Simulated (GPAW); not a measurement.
# MoS3 (model structure): convergence and level of theory in optics

Settings are changed, step by step, from a base run on MoS3 (model structure). The structure is a model built here, which may or may not match a known phase. It was built so: All O replaced by S and W replaced by Mo in the Pm-3m structure of WO3. The cell given below was relaxed beforehand with the unnamed code.

Program: GPAW 26.7.0. Level of theory: DFT, PBE, plane-wave PAW (GPAW data sets), scalar-relativistic, RPA, optical limit. Results are calculated unless marked as measured.

## 1. The structure

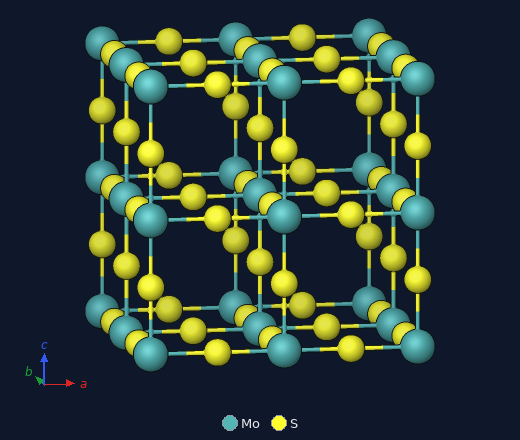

The cell as given, slightly off an axis (molybdenum teal, sulfur yellow). 2×2×2 cells are drawn. Some periodic images of atoms are drawn too.

## 2. Ground state

First the ground state: is it a metal or has it a gap?

This step: DFT, PBE, plane-wave PAW (GPAW data sets), scalar-relativistic, ground state (GPAW 26.7.0).

Contents of gs.py:

```python
from ase import Atoms
from ase.dft.bandgap import bandgap
from gpaw import GPAW, PW, FermiDirac

atoms = Atoms(['Mo', 'S', 'S', 'S'],
              cell=[[4.68616275, 0.00000000, 0.00000000],
                    [0.00000000, 4.68616275, 0.00000000],
                    [0.00000000, 0.00000000, 4.68616275]],
              scaled_positions=[[1.00000000, 0.00000000, 0.00000000],
                                [0.50000000, 1.00000000, 0.00000000],
                                [0.00000000, 0.50000000, 0.00000000],
                                [0.00000000, 0.00000000, 0.50000000]],
              pbc=[True, True, True])
atoms.calc = GPAW(mode=PW(400), xc='PBE', kpts={'size': (5, 5, 5), 'gamma': True},
                  occupations=FermiDirac(0.05), maxiter=150, txt='gs.txt')
print('energy (eV)', atoms.get_potential_energy())
print('Fermi level (eV)', atoms.calc.get_fermi_level())
print('valence electrons', atoms.calc.get_number_of_electrons())
print('gap (eV)', bandgap(atoms.calc, output=None)[0])
print('direct gap (eV)', bandgap(atoms.calc, direct=True, output=None)[0])
atoms.calc.write('gs.gpw')
```

The run is started by

```console
> OMP_NUM_THREADS=1 python gs.py
```

Numbers of over 12 decimals in the logs are rounded to 6 here.

Output:

```text
__  _  _
 | _ |_)|_||  |
 |__||  | ||/\| - 26.7.0

Versions:
  Python: 3.12.14
  ASE:    3.29.0
  Numpy:  2.5.5
  Scipy:  1.18.1
  Libxc:  7.0.0

Input parameters:
  mode=PW(ecut=400.0),
  kpts=MonkhorstPack(size=(5, 5, 5), gamma=True),
  maxiter=150,
  occupations=Occupations(name='fermi-dirac', width=0.05, fixmagmom=False),
  xc=XC(name='PBE')

Diagonalizing LCAO Hamiltonian
Converting LCAO to pw mode
[...]
| band index |      eig [eV] | occ [0-2] |
|          0 |       -58.801 |     2.000 |
|        ... |               |           |
|         11 |         1.748 |     2.000 |
|         12 |         1.748 |     2.000 |
[...]
|         22 |        10.331 |     0.000 |
|         23 |        10.946 |     0.000 |

No gap
No difference between direct/indirect transitions

--- standard output ---
energy (eV) -23.381285
Fermi level (eV) 3.543865
valence electrons 32.0
gap (eV) 0.0
direct gap (eV) 0.0
[key lines of the parts left out:]
Converged in 11 steps
Free energy:     -23.413746
dipole moment: (-47.692854, -47.692854, -47.692854)  # |e|*Ang
```

The job ended after 9 s (1 thread of Arm Neoverse V2, shared host; peak memory 0.15 GiB).

This step gave:

| Item | Value |
| --- | --- |
| energy | -23.38 eV |
| Fermi energy | 3.544 eV |
| electrons | 32 |

There are states at the Fermi level within the smearing, so the occupations stay smeared and the carriers get a Drude term.

## 3. Bands for the response

At the fixed density, many empty bands are solved on the mesh of the response, since the spectrum sums over them.

This step: DFT, PBE, plane-wave PAW (GPAW data sets), scalar-relativistic, bands at fixed density (GPAW 26.7.0).

Contents of nscf.py:

```python
from ase.dft.bandgap import bandgap
from gpaw import GPAW, FermiDirac

calc = GPAW('gs.gpw').fixed_density(kpts={'size': (8, 8, 8), 'gamma': True}, nbands=42, convergence={'bands': 36},
                                    occupations=FermiDirac(0.05), txt='nscf.txt')
print('gap (eV)', bandgap(calc, output=None)[0])
print('direct gap (eV)', bandgap(calc, direct=True, output=None)[0])
calc.write('full.gpw', mode='all')
```

The run is started by

```console
> OMP_NUM_THREADS=1 python nscf.py
```

Output:

```text
Diagonalizing LCAO Hamiltonian
Converting LCAO to pw mode
convergence criteria:
- Maximum integral of absolute [eigenst]ate change: 4e-08 eV^2 / valence electron
maximum number of iterations: 150

SCF iterations
|iter     |      energy | eigst |  dens |
|iter:   1||             | +2.80 |       |
|iter:   2||             | +1.63 |       |
|iter:   3||             | +0.87 |       |
[...]
|iter:  15||             | -6.58 |       |
|iter:  16||             | -7.10 |       |
|iter:  17||             | -7.62c|       |
SCF steps: 17
  __  _  _
 | _ |_)|_||  |
 |__||  | ||/\| - 26.7.0

Versions:
  Python: 3.12.14
  ASE:    3.29.0
  Numpy:  2.5.5
  Scipy:  1.18.1
  Libxc:  7.0.0

Input parameters:
  mode=PW(ecut=400.0),
  convergence={'bands': 36},
  gpts=array([24, 24, 24]),
  kpts=MonkhorstPack(size=(8, 8, 8), gamma=True),
  maxiter=150,
  nbands=42,
  occupations=Occupations(name='fermi-dirac', width=0.05, fixmagmom=False),
  parallel={},
  xc=XC(name='PBE')

--- standard output ---
gap (eV) 0.0
direct gap (eV) 0.0
```

It took 61 s on 1 thread; peak memory 0.21 GiB.

## 4. Dielectric function, RPA

Transitions between filled and empty bands, summed over the zone, give the optical response, so mesh, band count and broadening shape it.

The induced potential is part of this response.

This step: DFT, PBE, plane-wave PAW (GPAW data sets), scalar-relativistic, RPA, optical limit (GPAW 26.7.0).

Contents of df.py:

```python
from gpaw.response.df import DielectricFunction

df = DielectricFunction('full.gpw', frequencies={'type': 'nonlinear', 'domega0': 0.03, 'omega2': 8},
                        ecut=30,
                        eta=0.05,
                        nbands=36,
                        rate=0.03,
                        txt='df.txt')
for direction in ['x']:
    df.get_dielectric_function(xc='RPA', direction=direction, filename=f'df_{direction}.csv')
```

The run is started by

```console
> OMP_NUM_THREADS=1 python df.py
```

Output:

```text
Using integrator: PointIntegrator
NonLinearFrequencyDescriptor(from 0.000 to 78.754 eV, 518 points)
Nonperiodic BCs:  [False False False]
Using integrator: PointIntegrator
NonLinearFrequencyDescriptor(from 0.000 to 78.754 eV, 518 points)
Nonperiodic BCs:  [False False False]
Using integrator: PointIntegrator

Calculating chi0 body with:
    Ground state adapter containing:
    Number of spins: 1
    Number of kpoints: 512
    Number of irreducible kpoints: 35
    Number of completely occupied states: 13
    Number of partially occupied states: 21

[...]
Integral kind: spectral function wings

Calculating drude chi0 with:
    Number of frequency points:518
    Plasma frequency decay rate: 0.03 eV

    Ground state adapter containing:
    Number of spins: 1
    Number of kpoints: 512
    Number of irreducible kpoints: 35
    Number of completely occupied states: 13
    Number of partially occupied states: 21

Symmetries of q_c:
    Direct symmetries (Uq -> q): 48
    Indirect symmetries (TUq -> q): 0
In total 48 allowed symmetries.

35 groups of equivalent kpoints. 93.1640625% reduction.

Integral kind: intraband
Plasma frequency:
[[3.+0.j 0.+0.j 0.+0.j]
 [0.+0.j 3.+0.j 0.+0.j]
 [0.+0.j 0.+0.j 3.+0.j]]
```

Wall time 11 s (1 thread); peak memory 0.25 GiB.

The Im ε, E ∥ x has structure finer than the step of the table below, so its rows give means over 1 eV, whole bins alone (the curve runs from 0.305 to 13.3 eV). Peaks (eV: height): 0.7: 23.1, 1.2: 69.2.

Sum at mesh points, not converged in k. The Im ε, E ∥ x by photon energy; means over each step:

```
photon energy (eV)  Im ε, E ∥ x
                 1         26.4
                 2         7.98
                 3         3.68
                 4         5.61
                 5         3.44
                 6         2.58
                 7         1.23
                 8         1.71
                 9         2.38
                10         2.10
                11         1.77
                12         1.20
```

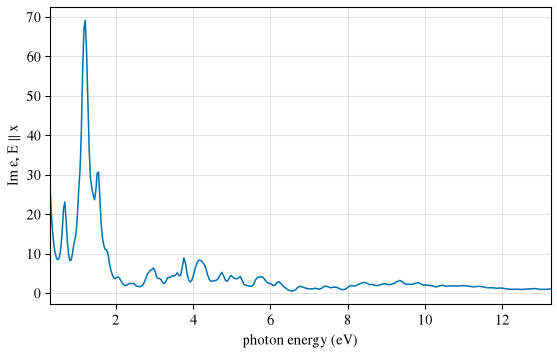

Im ε, E ∥ x against photon energy.

## 5. Fewer bands

Transitions reach only as high as the empty bands summed, and the bands left out also lower the static response.

Edit df.py of step 4 so:

```diff
@@ -5,3 +5,3 @@
                         eta=0.05,
-                        nbands=36,
+                        nbands=22,
                         rate=0.03,
```

The run is started by

```console
> OMP_NUM_THREADS=1 python df.py
```

Output:

```text
Using integrator: PointIntegrator
NonLinearFrequencyDescriptor(from 0.000 to 70.275 eV, 506 points)
Nonperiodic BCs:  [False False False]
Using integrator: PointIntegrator
NonLinearFrequencyDescriptor(from 0.000 to 70.275 eV, 506 points)
Nonperiodic BCs:  [False False False]
Using integrator: PointIntegrator

Calculating chi0 body with:
    Ground state adapter containing:
    Number of spins: 1
    Number of kpoints: 512
    Number of irreducible kpoints: 35
    Number of completely occupied states: 13
    Number of partially occupied states: 21

[...]
Integral kind: spectral function wings

Calculating drude chi0 with:
    Number of frequency points:506
    Plasma frequency decay rate: 0.03 eV

    Ground state adapter containing:
    Number of spins: 1
    Number of kpoints: 512
    Number of irreducible kpoints: 35
    Number of completely occupied states: 13
    Number of partially occupied states: 21

Symmetries of q_c:
    Direct symmetries (Uq -> q): 48
    Indirect symmetries (TUq -> q): 0
In total 48 allowed symmetries.

35 groups of equivalent kpoints. 93.1640625% reduction.

Integral kind: intraband
Plasma frequency:
[[3.+0.j 0.+0.j 0.+0.j]
 [0.+0.j 3.+0.j 0.+0.j]
 [0.+0.j 0.+0.j 3.+0.j]]
```

It took 7.1 s on 1 thread; peak memory 0.25 GiB.

The runs together. Im ε against photon energy; read off at these points:

```
photon energy (eV)  base run  fewer bands
              0.50      8.51         8.52
              0.68      22.9         22.9
              1.00      18.5         18.3
              1.21      69.1         68.8
              1.50      27.7         27.4
              2.00      3.79         3.87
              2.50      2.12         2.11
              3.00      5.94         5.79
              3.50      4.34         4.03
              3.76      8.72         8.28
              4.00      4.18         3.96
              4.16      8.40            -
              4.50      3.06            -
              5.00      4.34            -
              5.50      1.72            -
              6.00      2.42            -
              6.50     0.653            -
              7.00      1.08            -
              7.50      1.59            -
              8.00      1.41            -
              8.50      2.48            -
              9.00      2.28            -
              9.50      2.33            -
             10.00      2.08            -
             10.50      1.84            -
             11.00      1.91            -
             11.50      1.61            -
             12.00      1.27            -
             12.50     0.936            -
             13.00     0.948            -
```

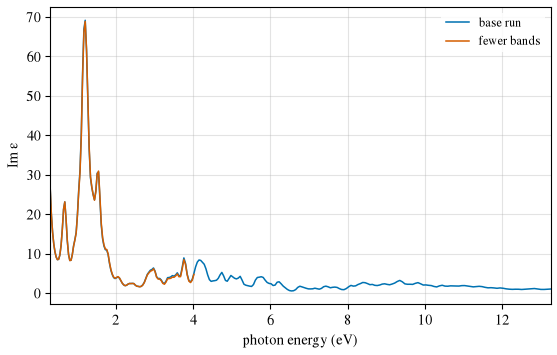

Im ε against photon energy.

The most distinct maxima of the Im ε (base run) lie at 0.68 and 1.21 eV, the highest at 1.21 eV.

## 6. One more variant

In this try the input is made faulty on purpose, to show what that does.

Edit df.py of step 5 so:

```diff
@@ -5,4 +5,5 @@
                         eta=0.05,
-                        nbands=22,
+                        nbands=36,
                         rate=0.03,
+                        intraband=False,
                         txt='df.txt')
```

The run is started by

```console
> OMP_NUM_THREADS=1 python df.py
```

Output:

```text
Using integrator: PointIntegrator
NonLinearFrequencyDescriptor(from 0.000 to 78.754 eV, 518 points)
Nonperiodic BCs:  [False False False]
Using integrator: PointIntegrator
NonLinearFrequencyDescriptor(from 0.000 to 78.754 eV, 518 points)
Nonperiodic BCs:  [False False False]

Calculating chi0 body with:
    Ground state adapter containing:
    Number of spins: 1
    Number of kpoints: 512
    Number of irreducible kpoints: 35
    Number of completely occupied states: 13
    Number of partially occupied states: 21

    Linear response parametrization:
    q_c: [0.0, 0.0, 0.0]
    Number of frequency points: 518
    Planewave cutoff: 30.0
    Number of bands: 36
    Number of planewaves: 33
    Broadening (eta): 0.05

Integrating chi0 body.

Symmetries of q_c:
    Direct symmetries (Uq -> q): 48
    Indirect symmetries (TUq -> q): 0
In total 48 allowed symmetries.

35 groups of equivalent kpoints. 93.1640625% reduction.

Integral kind: spectral function

Calculating chi0 optical extensions with:
    Ground state adapter containing:
    Number of spins: 1
    Number of kpoints: 512
    Number of irreducible kpoints: 35
    Number of completely occupied states: 13
    Number of partially occupied states: 21

    Linear response parametrization:
    Number of frequency points: 518
    Planewave cutoff: 30.0
    Number of bands: 36
    Number of planewaves: 33
    Broadening (eta): 0.05
Integrating chi0 head and wings.

Symmetries of q_c:
    Direct symmetries (Uq -> q): 48
    Indirect symmetries (TUq -> q): 0
In total 48 allowed symmetries.

35 groups of equivalent kpoints. 93.1640625% reduction.

Integral kind: spectral function wings
```

Elapsed: 11 s, on 1 thread; peak memory 0.25 GiB.

The run finished. A setting was moved off its sound value on purpose, so it serves as a test and not as the result.

The fault put into the input: the carriers' term left out of a metal.

The base run's input doesn't have this fault.

The Im ε has structure finer than the step of the table below, so its rows give means over 1 eV, whole bins alone (the curve runs from 0.305 to 13.3 eV). Peaks (eV: height): sound run 0.7: 23.1, 1.2: 69.2; this run 0.7: 21.4, 1.2: 68.9.

The runs together. Table of Im ε by photon energy; means over each step:

```
photon energy (eV)  sound run  this run
                 1       26.4      25.5
                 2       7.98      7.90
                 3       3.68      3.66
                 4       5.61      5.60
                 5       3.44      3.44
                 6       2.58      2.58
                 7       1.23      1.23
                 8       1.71      1.71
                 9       2.38      2.38
                10       2.10      2.10
                11       1.77      1.77
                12       1.20      1.20
```

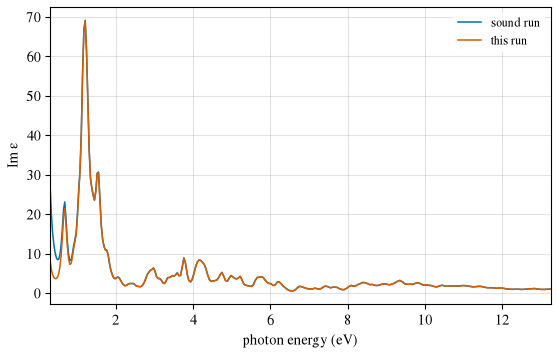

Im ε against photon energy.

(Part 1 of 2 ends here.)

[Machine, clock and banner lines and Python warnings are left out of the logs.]

[Logs are printed without paths, hosts, clocks, repeated set-up lines and the standing remarks that a program may print on its own settings, such as how far it seeks lower states.]

[Hosts, paths, dates, database ids (printed as entryN), source tags and the programs' standing remarks are cut or masked in the printed files.]
